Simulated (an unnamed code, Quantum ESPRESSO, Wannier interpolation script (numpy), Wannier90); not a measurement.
# CoO: Hall conductivities by two programs, part 2 of 2

The same cell of CoO goes through two programs. Which numbers are robust?

unnamed code, and Quantum ESPRESSO with Wannier90; PBE, plane waves, spinors with spin–orbit coupling; Wannier interpolation.

So far. Step 4 (Sums over the zone): On the meshes from coarse to fine the spin Hall component z:xy at 200 K reads -422, -422 and -421 (hbar/e) S/cm. The last step changes it by under 1 %, so at the Fermi energy the sum has settled for this model. Step 5 (Self-consistent run, Quantum ESPRESSO): The run ends ferromagnetic, in the typed pattern.

**7. The interface to Wannier90**

Level of this step: PBE plane-wave DFT on spinors with spin-orbit coupling, PseudoDojo norm-conserving fully relativistic potentials; Wannier functions (Quantum ESPRESSO).

Overlaps between neighbouring points give spreads and the position operator; the spin matrices serve the spin current.

pw2wan.in reads:

```
&inputpp
  outdir = './tmp', prefix = 'w', seedname = 'w'
  write_mmn = .true., write_amn = .true., write_spn = .true., spn_formatted = .true.
/
```

Started as:

```sh
$ OMP_NUM_THREADS=1 mpirun -n 2 pw2wannier90.x -in pw2wan.in > pw2wannier90.out
```

Output:

```text
[excerpt: banner, timings and solver notes left out]
[banner, memory and clock lines left out]
     Reading nscf_save data
     ./tmp/w.save/
     IMPORTANT: XC functional enforced from input :
     Exchange-correlation= PBE
                           (   1   4   3   4   0   0   0)
     Any further DFT definition will be discarded
     Please, verify this is what you really want
     Reading collected, re-writing distributed wavefunctions
      Spin CASE ( non-collinear )
  Wannier mode is: standalone
  -----------------
  *** Reading nnkp
  -----------------
[...]
0.000000    0.000000    0.000000  2  1  1    1.000000
[... cut ...]
  *** Compute  A projections
  Number of local k points =      216
  AMN calculated
  ---------------
  *** Compute  M
  ---------------
  Number of local k points =      216
  MMN calculated
  ------------------
  *** Compute  Spin
  ------------------
  Number of local k points =      216
  SPIN calculated
  *** Orbital terms are not computed
  *** SHC terms are not computed
  ----------------
  *** Write bands
  ----------------
  *** Plot info is not printed
  *** Parity info is not printed
  ------------
  *** Stop pp
  ------------
     Internal routines:
     Internal routines:
```

**8. Subspace and localisation**

Wannier90 first disentangles the subspace, then fixes the gauge.

w.win reads:

```
num_wann = 20
num_bands = 32
exclude_bands = 1-8
dis_win_max = 35.76
dis_froz_max = 15.74
dis_num_iter = 200
dis_conv_tol = 1e-7
dis_mix_ratio = 0.8
num_iter = 200
conv_tol = 1e-6
conv_window = 4
num_print_cycles = 50
guiding_centres = true
spinors = true
spn_formatted = true
write_u_matrices = true
begin projections
f=0.000000,0.000000,0.000000:s;d
f=0.500000,0.500000,0.000000:s;p
end projections
begin unit_cell_cart
ang
 -1.50800000 1.50800000 2.10724754
 1.50800000 -1.50800000 2.10724754
 1.50800000 1.50800000 -2.10724754
end unit_cell_cart
begin atoms_frac
Co 0.00000000 0.00000000 0.00000000
O 0.50000000 0.50000000 0.00000000
end atoms_frac
mp_grid = 6 6 6
begin kpoints
 0.0000000000 0.0000000000 0.0000000000
 0.0000000000 0.0000000000 0.1666666667
 0.0000000000 0.0000000000 0.3333333333
 ... (the rest of the uniform mesh)
end kpoints
```

Started as:

```sh
$ OMP_NUM_THREADS=1 mpirun -n 2 wannier90.x w > wannier90.out
```

Output:

```text
[excerpt: banners, tables of k-points and intermediate centres left out]
                                    SYSTEM
                                    ------
                              Lattice Vectors (Ang)
                    a_1    -1.508000   1.508000   2.107248
                    a_2     1.508000  -1.508000   2.107248
                    a_3     1.508000   1.508000  -2.107248
                   Unit Cell Volume:      19.16806  (Ang^3)
                        Reciprocal-Space Vectors (Ang^-1)
                    b_1     0.000000   2.083284   1.490851
[...]
 All done: wannier90 exiting
```

This step gave:

```yaml
gauge_invariant_spread: 11.65 Å²
diagonal_spread: 3.17e-6 Å²
off_diagonal_spread: 1.981 Å²
total_spread: 13.63 Å²
```

Interpolated by postw90 (geninterp) along a path through the zone, the model misses the run's bands near the Fermi energy by 8.9 meV r.m.s. (65 meV at most).

**9. Sums over the zone**

The same sums are made on Wannier90's model.

A script takes Wannier90's subspace and gauge as they are, with no iterations of its own, and reads the exact spin matrices. Pairs of states closer than 0.02 eV are damped in the spin and orbital sums (the key broadening serves the optics alone). Meshes are rounded to multiples of the Wannier mesh, and the results are averaged over the point group, which imposes its zeros and equalities. Vectors are given as (σ_yz, σ_zx, σ_xy). The axis is that of the majority spin, which the programs print as a positive magnetization (up less down electrons); the magnetic moment of electrons points against their spin, so papers that count along it give the other sign.

berry.in reads:

```
seed = w
model = wannier90
reduce_mesh = true
fermi_energy = 14.34788
temperature = 200
threads = 2
electrons = 15
moments = 0.000 -0.000 2.520  -0.000 -0.000 0.347
meshes = 30 30 30  60 60 60  90 90 90
outer_window = -6.16 35.76
frozen_window = -6.16 15.74
broadening = 0.2
plane = -0.5 -0.0 -0.5  1 0 0  0 0 1
plane_points = 61
node_window = 0.2
node_mesh = 14
```

Started as:

```sh
$ python berry.py berry.in
```

Output:

```text
Wannier interpolation of Berry-phase quantities

 bands 32, functions 20, k-points 216 (6 6 6), neighbours 12
 states in the outer window: 26 to 31; frozen: 16 to 19
 subspace: Omega_I = 11.6451 A^2 [...]; least singular value of the projections 3.51e-01; [...]; share on the trial orbitals 0.9919
 total spread 13.6260 A^2
   n      centre (A)                     spread (A^2)
   1    0.0000    0.0000    0.0000     1.6908
   2    0.0000    0.0000    0.0000     1.7465
   3    0.0000    0.0000    0.0000     0.4091
   4    0.0000    0.0000    0.0000     0.4496
   5    0.0000    0.0000    0.0000     0.4715
   6    0.0000    0.0000    0.0000     0.5367
[...]
sums are averaged over 16 operations of the point group (8 with time reversal)
 Fermi level of the model for 15 electrons at 200 K: 14.3480 eV (+0 meV from the typed one)
 model ready after 6 s

 anomalous Hall conductivity at the Fermi level (S/cm)
   mesh            T = 0: yz          zx          xy    |  T: yz          zx          xy       seconds   points summed
   30   30   30          0.0         0.0      -886.9  |         0.0         0.0      -825.5       9.9     27000
   60   60   60          0.0         0.0      -893.9  |         0.0         0.0      -826.4       7.9     22032
   90   90   90          0.0         0.0      -893.1  |         0.0         0.0      -825.2      22.6     62208
 mesh 30 30 30: spin Hall z:xy x:yz y:zx    -416.1      28.5      22.9; orbital    -945.9   -1054.3   -1070.2; Nernst   0.000   0.000   2.333
 mesh 60 60 60: spin Hall z:xy x:yz y:zx    -416.6      28.5      22.8; orbital    -945.9   -1054.2   -1070.7; Nernst   0.000   0.000   2.326
 mesh 90 90 90: spin Hall z:xy x:yz y:zx    -416.0      28.4      23.0; orbital    -946.0   -1054.2   -1070.7; Nernst   0.000   0.000   2.341
 largest part removed by the averaging on the shifted mesh 30 30 30 (noise of model and mesh): ahc 0, shc 0, ohc 4

 at the Fermi level, T = 200 K: states below 15.000, density of states 3.369 /eV a cell
 anomalous Nernst conductivity yz zx xy (A/(m K)):     0.000     0.000     2.341
 plasma energies xx yy zz (eV):    2.209    2.209    2.399
 spin moment of the model (muB):    0.000    0.000    2.986
 orbital moment about the atoms (muB):   0.0000   0.0000   0.2087
 spin Hall conductivity ((hbar/e) S/cm); rows current, columns field
   x         0.0        0.0        0.0
             0.0        0.0       28.4
             0.0      -23.0        0.0
   y         0.0        0.0      -28.4
             0.0        0.0        0.0
            23.0        0.0        0.0
   z         0.0     -416.0        0.0
           416.0        0.0        0.0
             0.0        0.0        0.0
 orbital (atom-centred) Hall conductivity ((hbar/e) S/cm); rows current, columns field
   x         0.0        0.0        0.0
             0.0        0.0    -1054.2
             0.0     1070.7        0.0
   y         0.0        0.0     1054.2
             0.0        0.0        0.0
         -1070.7        0.0        0.0
   z         0.0     -946.0        0.0
           946.0        0.0        0.0
             0.0        0.0        0.0
[...]
curvature map on 61 x 61 points: largest |Omega| x y z (A^2)      109.6      109.6      107.7

 touching points of neighbouring bands within 0.2 eV: 21 found (5 s; the search isn't exhaustive)
    k (fractional)              lower band  E-EF (eV)  Chern number
  -0.1178  -0.1178  -0.3822       15       0.104 line or unresolved
  -0.3822  -0.3822  -0.1178       15       0.104 line or unresolved
   0.1178   0.1178   0.3822       15       0.104 line or unresolved
   0.1472  -0.1472   0.2492       15      -0.061 line or unresolved
  -0.1472   0.1472   0.2492       15      -0.061 line or unresolved
   0.3822   0.3822   0.1178       15       0.104 line or unresolved
   0.2034  -0.2034  -0.0001       15      -0.195 line or unresolved
  -0.2034   0.2034  -0.0001       15      -0.195 line or unresolved
  -0.2138   0.2138  -0.2591       15      -0.033 line or unresolved
   0.2138  -0.2138  -0.2591       15      -0.033 line or unresolved
  -0.1516   0.1516  -0.2524       15      -0.051 line or unresolved
   0.1516  -0.1516  -0.2524       15      -0.051 line or unresolved
  -0.2250   0.2250   0.1252       15      -0.143 line or unresolved
   0.2250  -0.2250   0.1252       15      -0.143 line or unresolved
  -0.2621   0.2621  -0.1753       15      -0.027 line or unresolved
   0.2621  -0.2621  -0.1753       15      -0.027 line or unresolved
   0.1610  -0.1610   0.2576       15      -0.037 line or unresolved
  -0.1610   0.1610   0.2576       15      -0.037 line or unresolved
   0.0255   0.0258  -0.0258       17       0.051 line or unresolved
   0.2235  -0.2235   0.2551       15      -0.037 line or unresolved
  -0.2235   0.2235   0.2551       15      -0.037 line or unresolved

 done after 53 s
```

Elapsed: 54 s, on 2 threads; peak memory 0.3 GiB; 98 s of CPU time.

The model follows the run's bands within 1.39 eV of the Fermi energy to 8.9 meV r.m.s. and 65 meV at worst, inside the 50 and 400 meV that were set as limits.

On the meshes from coarse to fine the Hall conductivity along the spin axis at 200 K reads -825, -826 and -825 S/cm. The last step changes it by under 1 %, so at the Fermi energy the sum has settled for this model.

On the meshes from coarse to fine the spin Hall component z:xy at 200 K reads -416, -417 and -416 (hbar/e) S/cm. The last step changes it by under 1 %, so at the Fermi energy the sum has settled for this model.

**10. The two chains compared**

Potentials: norm-conserving in the unnamed code, norm-conserving in Quantum ESPRESSO (the same PseudoDojo files). Cutoffs 1040 and 1115.7 eV, self-consistent meshes 10×10×10 and 10×10×10, smearing 0.05 and 0.136 eV.

```
                                              quantity   unnamed  Quantum ESPRESSO
          Hall conductivity along the spin axis (S/cm)      -832              -825
     Nernst conductivity along the spin axis (A/(m K))      2.34              2.34
                spin Hall conductivity ((hbar/e) S/cm)      -421              -416
miss along the path near the Fermi energy, r.m.s. (eV)  0.007239            0.0089
```

The runs together. Anomalous Hall conductivity against shift of the Fermi energy, zero at the neutral filling:

```
shift of the Fermi energy (eV)  unnamed (S/cm)  Quantum ESPRESSO (S/cm)
                          -1.4          -12.6                    -7.70
                          -1.2          -18.5                   -0.900
                          -1.0           68.4                     68.8
                          -0.8          -40.8                    -35.1
                          -0.6           7.40                    -3.90
                          -0.4           99.2                      178
                          -0.2            122                      115
                           0.0           -832                     -825
                           0.2           -111                     -115
                           0.4           24.2                     25.5
                           0.6           34.2                       35
                           0.8           53.2                     52.8
                           1.0           83.8                     82.2
                           1.2           62.0                     64.6
                           1.4            103                     64.9
```

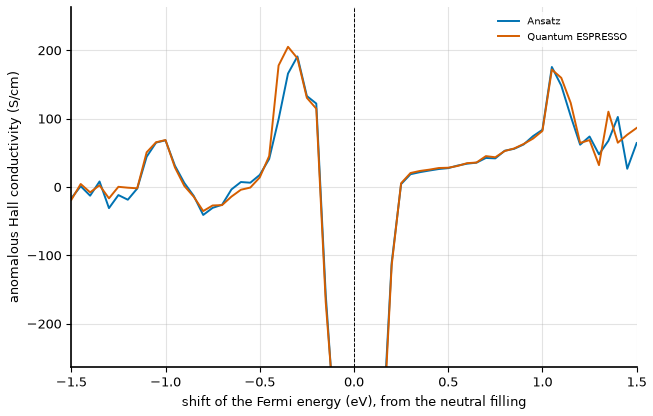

Anomalous Hall conductivity, plotted against shift of the Fermi energy.

**11. A check by hand**

The volume an atom is 9.58 Å³, and its cube root, d = 2.12 Å, serves as a length scale. One conductance quantum over that length gives (e²/h)/d = 3.874×10⁻⁵ S / 2.12×10⁻⁸ cm = 1827 S/cm. The computed -825 S/cm is -0.45 of that. For a sample with a resistivity of 50 μΩ cm (σ = 2×10⁴ S/cm, a value assumed for the example) the Hall angle would be -825/20000 = -4.1 %.

**12. Summary of results**

```yaml
hall_conductivity_along_the_spin_axis_dft: -832 S/cm
hall_conductivity_along_the_spin_axis_quantum_espresso: -825 S/cm
spin_hall_conductivity_dft: -421 (hbar/e) S/cm
spin_hall_conductivity_quantum_espresso: -416 (hbar/e) S/cm
```

The Hall conductivities, -832 and -825, differ by 0.84 % of the larger. The spin Hall conductivities, -421 and -416, differ by 1.2 % of the larger. A shift of the Fermi energy by ±0.1 eV moves the largest component of the unnamed-code model between -895 and -355 S/cm, so doping, disorder or another functional can change it much. Leaving out the off-diagonal position elements (the tight-binding limit) moves the Hall vector by 0.47 %. The Nernst value follows the slope of the Hall curve: the Mott formula on that slope gives 1.9 A/(m K) against 2.3 from the full integral. Over the scan the two curves (xy) lie furthest apart at a shift of -0.40 eV (99.2 against 178), which is 8.8 % of the larger curve's peak. Both models are summed by one script on like meshes, so this tests the states and the Wannier functions, not the sum. The spin operators differ too: projected for the unnamed code, exact for Quantum ESPRESSO. postw90, at 0 K, on coarse meshes and at the typed Fermi energy, gives a Hall vector of (-2, -2, -820) S/cm on 24×24×24 and a spin Hall component z:xy of -290 on 24×24×24; sums at 0 K on such meshes scatter, so these are rough checks. The self-consistent runs give net moments of 2.97 and 2.98 μB a cell. In the results only the spin Hall component with the spin along the moments is given; where spin–orbit splittings are small, it also hangs on the damping of close pairs (0.02 eV here). Only the intrinsic part is computed; wherever there are carriers, scattering adds side-jump and skew parts of either sign. The typed magnetic state was kept; it was not shown to be the lowest, and a real sample may order otherwise. Without a Hubbard U, semilocal functionals describe the d shells of such compounds poorly.

[Logs and program files are shortened in this print: banners, set-up blocks, solver, clock and traceback lines can be left out without a mark of their own.]

[Logs are printed without paths, hosts, clocks, repeated set-up lines and the standing remarks that a program may print on its own settings, such as how far it seeks lower states.]

[Hosts, paths, dates, database ids (printed as entryN), source tags and the programs' standing remarks are cut or masked in the printed files.]

[Where a cell is said to come from a database of computed structures, the database is the Materials Project.]

[Lattice constants of own cells that a recipe calls measured were typed without a cited source.]

[This study's Quantum ESPRESSO runs used version 7.5.]
